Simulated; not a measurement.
# Thermal expansion of Al

Aluminum (Al, space group Fm3̄m, No. 225); a = 4.014 Å. Computed with PBEsol phonons in the quasi-harmonic approximation.

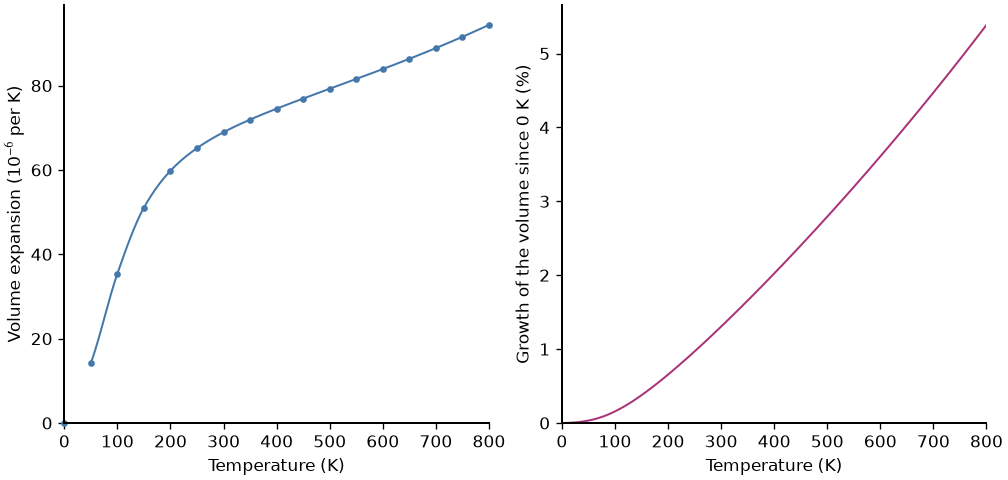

At 300 K the volume grows by 69.0 × 10⁻⁶ per kelvin, which is 23.0 × 10⁻⁶ for a length. From 0 to 800 K the volume grows by 5.39 % in all. The quasi-harmonic approximation behind this lets the phonons depend on the volume and on nothing else, which fails near melting.

Wall times in the study that this comes from, which may hold more runs than are used here (unnamed code, PBEsol, Al, 1 atom), all on 4 threads of Intel Xeon Platinum 8375C at 2.90GHz (Ice Lake), shared host:

| run | k-mesh | cutoff | q-mesh | wall time |
| --- | --- | --- | --- | --- |
| SCF | 8×8×8 | 420 eV | – | 1.4 s |
| cell relaxation | 18×18×18 | 420 eV | – | 1.5 s |
| cell relaxation | 20×20×20 | 420 eV | – | 1.4 s |
| DFPT phonons and thermal expansion | 20×20×20 | 487.2 eV | 2×2×2 | 92 s |
